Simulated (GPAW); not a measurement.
Consider Cu2Se (Berzelianite, F-43m).

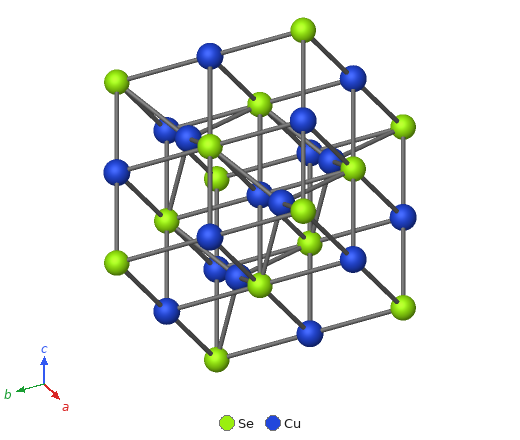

The structure (selenium green, copper blue). Some periodic images of atoms are drawn too.

```xyz
3
Lattice="0.0000 2.9200 2.9200 2.9200 0.0000 2.9200 2.9200 2.9200 0.0000" Properties=species:S:1:pos:R:3 pbc="T T T"
Se    0.0000    0.0000    0.0000
Cu    2.9200    2.9200    2.9200
Cu    4.3800    4.3800    4.3800
```

Absorber: atom 2, with 4 Cu at 2.53 Å and 6 Se at 2.92 Å (10-fold, site symmetry -43m). Method: GPAW, PBE, excited-electron core hole (neutral cell), 18-atom cell with 7.2 Å between holes, 4×5×5 k points, dipole transitions, Gaussian full width 1.55 eV up to 4 eV, rising linearly to 3.5 eV at 25 eV.

The database entry behind the starting cell is an old determination (1945), so it need not match the best structure at ambient conditions.

Q: What does the Cu K edge look like?

Main maxima up to 30 eV above the zero (height): 4.2 eV (1.60), 7.0 eV (1.11), 18.8 eV (1.33) and 29.4 eV (1.06). A K edge sees empty p states on the absorber. The total-energy difference is 9009.80 eV. One term is added: -29.93 eV, since the hole is spin-paired here and a spin-polarised one costs that much less in the free atom (computed apart). The photon energy is then 8979.86 eV. The tabulated edge of the element is 8979 eV. The functional leaves an error of a few eV in such absolute values.

The Cu K spectrum (energy from the lowest empty level; intensity scaled to a mean of 1 over the first 20 eV):

```
E (eV)  intensity
  -2.0       0.00
  -0.5       0.06
   1.0       0.52
   2.5       0.82
   4.0       1.56
   5.5       1.13
   7.0       1.11
   8.5       0.88
  10.0       0.85
  11.5       0.83
  13.0       0.80
  14.5       0.95
  16.0       1.09
  17.5       1.23
  19.0       1.32
  20.5       1.04
  22.0       0.76
  23.5       0.76
  25.0       0.85
  26.5       0.94
  28.0       1.02
  29.5       1.06
  31.0       1.02
```

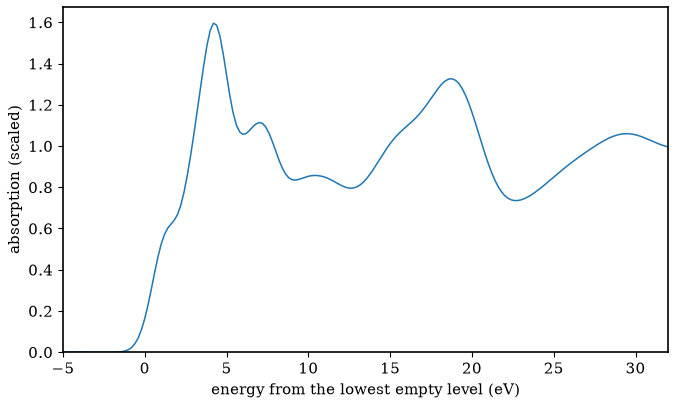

The Cu K edge.

The script folds with a Gaussian, whereas the core hole's own line is a Lorentzian, so the onset is too steep and the first peak too high. The unit cell's mesh shows no gap over 0.35 eV. That is right for a metallic compound; for a small-gap or correlated insulator it would be the fault of the functional or of the assumed magnetic order, and the hole would be screened too well. The crystal has 2 inequivalent Cu sites and not all are shown here, while a measurement adds them all. Lifetime broadening is put in by hand, and intensities beyond about 20 eV depend on it and on the partial waves; weight that the partial waves miss at high energy is lost. The structure is a published determination, not relaxed.

Measured cost of the runs behind these results (GPAW, PBE, Cu2Se, cutoff 430 eV), all on 4 MPI ranks of Arm Neoverse V2, shared host:

| run | atoms | k-mesh | spectrum's k-mesh | empty bands | core hole | wall time |
| --- | --- | --- | --- | --- | --- | --- |
| SCF | 3 | 7×7×7 | – | – | – | 5.4 s |
| core-level spectrum | 18 | 4×4×4 | 4×5×5 | 180 | XCH | 10 min |

[Banner, clock and machine lines of the logs are left out without a mark of their own.]

[Logs are printed without paths, hosts, clocks, repeated set-up lines and the standing remarks that a program may print on its own settings, such as how far it seeks lower states.]

[Hosts, paths, dates, database ids (printed as entryN), source tags and the programs' standing remarks are cut or masked in the printed files.]

[Lists of maxima count a maximum above −3 eV only where it reaches 4 % of the highest in the window and stands out from its surroundings by 2 % of it (1.5 % where it reaches 55 %); shoulders and weaker maxima are passed over, and of the rest the first, up to two pre-edge ones and the few strongest are named.]
